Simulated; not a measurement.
# ClF2HOSW: trial inputs and their diagnosis

Aim: try 3 inputs for ClF2HOSW as typed, read how each ends, and find what has to change.

Program: an electronic-structure code, Gaussian basis. Level of theory: the settings change from run to run. These are calculated values, not measurements.

## (1) The molecule

The geometry comes from an earlier relaxation with PBE0-D4 in a triple-zeta def2 set; it is a stationary point, not always the lowest conformer. W takes a core potential in def2 sets; no spin-orbit term is included.

SMILES `[OH][W]([F])([F])(=[S])[Cl]`, 7 atoms, charge 0, spin multiplicity 1.

Atoms are counted from 1 here; the program's logs count them from 0.

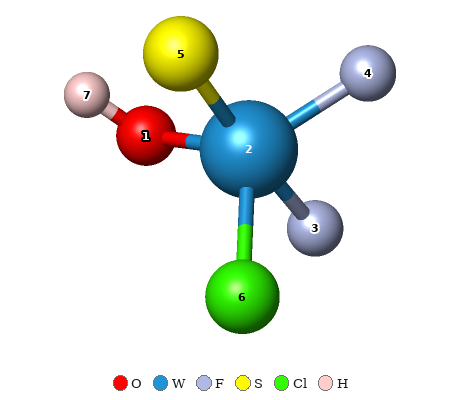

The structure; oxygen red, tungsten blue, fluorine light blue, sulfur yellow, chlorine green, hydrogen pink; atoms are numbered from 1 in the order of the file.

## (2) Attempt 1

Contents of in.yaml:

```yaml
crystal:
  periodic: [false, false, false]
  atoms:
    - {symbol: O, position_ang: [-1.725348, -0.877400, -2.800019]}
    - {symbol: W, position_ang: [0.276976, -0.067124, 0.739025]}
    - {symbol: F, position_ang: [-3.294511, -1.504179, 2.352391]}
    - {symbol: F, position_ang: [1.917500, -2.922494, 2.826619]}
    - {symbol: S, position_ang: [4.312632, 1.338174, -1.142507]}
    - {symbol: Cl, position_ang: [-0.972161, 4.380795, 2.710709]}
    - {symbol: H, position_ang: [-0.656394, -0.598586, -4.583790]}
basis:
  gaussian: {orbitals: def2-SVPD, final_grid: {core_spheres: 5, valence_spheres: 4, degree: 11}}
total_charge: 1
magnetization: {spin_polarized: true, initial_magnetization: 1}
hamiltonian: {xc: {name: r2SCAN0}, dispersion: d3bjatm}
scf: {lower_state_search: full}
```

Launch:

```
> dft run in.yaml --threads 4 --pin off --events-out ev --progress --plain --max-ram 10444MiB
```

Log:

```text
Functional definition: r2SCAN0
  name "r2SCAN0"
  cite "Bursch, Neugebauer, Ehlert & Grimme, J. Chem. Phys. 156, 134105 (2022) doi:10.1063/5.0086040"
  cite "Furness, Kaplan, Ning, Perdew & Sun, J. Phys. Chem. Lett. 11, 8208 (2020) doi:10.1021/acs.jpclett.0c02405"
  cite "Furness, Kaplan, Ning, Perdew & Sun, J. Phys. Chem. Lett. 11, 9248 (2020) doi:10.1021/acs.jpclett.0c03077"
  parent r2scan
  parameter a = 0.25
  parameter k0 = 0.174
  parameter k1 = 0.065
  parameter a1 = 4.9479
  exchange = (1 - a)*r2scan_x(k0 = k0, k1 = k1, a1 = a1) + a*exact_x
  correlation = r2scan_c
1552 factors; integrals over basis functions are off by at most 3.8e-4 eV
mean field evaluation 1: about -32489.1479 eV, gradient 1.0e2 eV
mean field evaluation 2: about -32489.1894 eV, gradient 1.0e2 eV
mean field evaluation 4: about -31578.1323 eV, gradient 2.5e2 eV
mean field evaluation 8: about -32607.6230 eV, gradient 2.8e1 eV
mean field evaluation 16: about -32631.2785 eV, gradient 5.9e-1 eV
mean field evaluation 32: about -32631.6956 eV, gradient 1.5e-1 eV
mean field evaluation 64: about -32631.7449 eV, gradient 3.7e-1 eV
Error: SIGTERM received: run cancelled behind 78 evaluations of the mean field
```

It took 91 s on 4 threads of Intel Xeon at 2.50GHz, shared host.

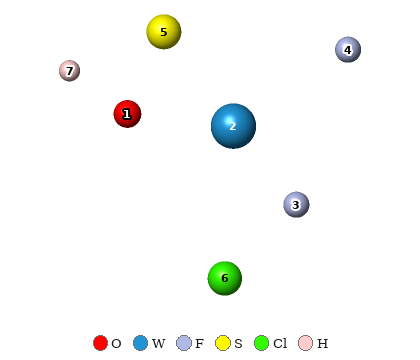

The geometry of this input.

Diagnosis: Time ran out. The geometry is stretched to more than twice its size. The shortest distance is 2.10 Å (O1–H7), against 0.96 Å in the relaxed molecule. It also asks for charge 1 and multiplicity 2, another species or state than the molecule above. Its coordinates are also moved off the relaxed structure. To mend it, use the relaxed coordinates, and set charge and spin to those of the species named.

## (3) Attempt 2

Contents of in.yaml:

```yaml
crystal:
  periodic: [true, true, true]
  atoms:
    - {symbol: O, position_ang: [-0.749975, -0.389620, -1.287552]}
    - {symbol: W, position_ang: [0.129653, -0.008371, 0.301633]}
    - {symbol: F, position_ang: [-1.485239, -0.657570, 1.096908]}
    - {symbol: F, position_ang: [0.873990, -1.357247, 1.312964]}
    - {symbol: S, position_ang: [1.987121, 0.605188, -0.560064]}
    - {symbol: Cl, position_ang: [-0.403555, 1.983309, 1.210495]}
    - {symbol: H, position_ang: [-0.290696, -0.243788, -2.120084]}
basis:
  gaussian: {orbitals: def2-TZVPP}
total_charge: 1
magnetization: {spin_polarized: true, initial_magnetization: 1}
hamiltonian: {xc: {name: r2SCAN0}, dispersion: d3bj}
```

The command is unchanged.

Log:

```text
Error: YAML parse error: error: line 2 column 3: crystal: missing field `lattice` (a structure is typed as `lattice` and `atoms`, a molecule's as `atoms` in Å alone, or read from a run's directory, `checkpoint`)
 --> <input>:2:3
  |
1 | crystal:
2 |   periodic: [true, true, true]
  |   ^ crystal: missing field `lattice` (a structure is typed as `lattice` and `atoms`, a molecule's as `atoms` in Å alone, or read from a run's directory, `checkpoint`)
3 |   atoms:
4 |     - {symbol: O, position_ang: [-0.749975, -0.389620, -1.287552]}
  |
```

Run time: 0.06 s. Hardware: 4 threads of Intel Xeon at 2.50GHz, shared host.

What is wrong: Refused before any calculation. The molecule is marked periodic without a cell. It also asks for charge 1 and multiplicity 2, another species or state than the molecule above. Cure: set periodic to false, or give a lattice, and set charge and spin to those of the species named.

## (4) Attempt 3

Contents of in.yaml:

```yaml
crystal:
  periodic: [true, true, true]
  atoms:
    - {symbol: O, position_ang: [-0.749975, -0.389620, -1.287552]}
    - {symbol: W, position_ang: [0.129653, -0.008371, 0.301633]}
    - {symbol: F, position_ang: [-1.485239, -0.657570, 1.096908]}
    - {symbol: F, position_ang: [0.873990, -1.357247, 1.312964]}
    - {symbol: S, position_ang: [1.987121, 0.605188, -0.560064]}
    - {symbol: Cl, position_ang: [-0.403555, 1.983309, 1.210495]}
    - {symbol: H, position_ang: [-0.290696, -0.243788, -2.120084]}
basis:
  gaussian: {orbitals: def2-mTZVPP, nuclear_model: gaussian}
total_charge: -1
magnetization: {spin_polarized: true, initial_magnetization: 1}
hamiltonian: {xc: {name: PBE0-DH}}
```

Same command.

Log:

```text
Error: YAML parse error: error: line 2 column 3: crystal: missing field `lattice` (a structure is typed as `lattice` and `atoms`, a molecule's as `atoms` in Å alone, or read from a run's directory, `checkpoint`)
 --> <input>:2:3
  |
1 | crystal:
2 |   periodic: [true, true, true]
  |   ^ crystal: missing field `lattice` (a structure is typed as `lattice` and `atoms`, a molecule's as `atoms` in Å alone, or read from a run's directory, `checkpoint`)
3 |   atoms:
4 |     - {symbol: O, position_ang: [-0.749975, -0.389620, -1.287552]}
  |
```

Wall time 0.05 s (4 threads of Intel Xeon at 2.50GHz, shared host).

**Diagnosis.** Refused before any calculation. The molecule is marked periodic without a cell. It also asks for charge -1 and multiplicity 2, another species or state than the molecule above. Fix: set periodic to false, or give a lattice, and set charge and spin to those of the species named.

## (5) Summary

```tsv
attempt	level	ended	cause	time
1	r2SCAN0/def2-SVPD	timeout	the geometry is stretched to more than twice its size	91 s
2	r2SCAN0/def2-TZVPP	refused	the molecule is marked periodic without a cell	0.06 s
3	PBE0-DH/def2-mTZVPP	refused	the molecule is marked periodic without a cell	0.05 s
```

**Reading.** 1 timeout, 2 refused. A refusal costs next to no computing time.
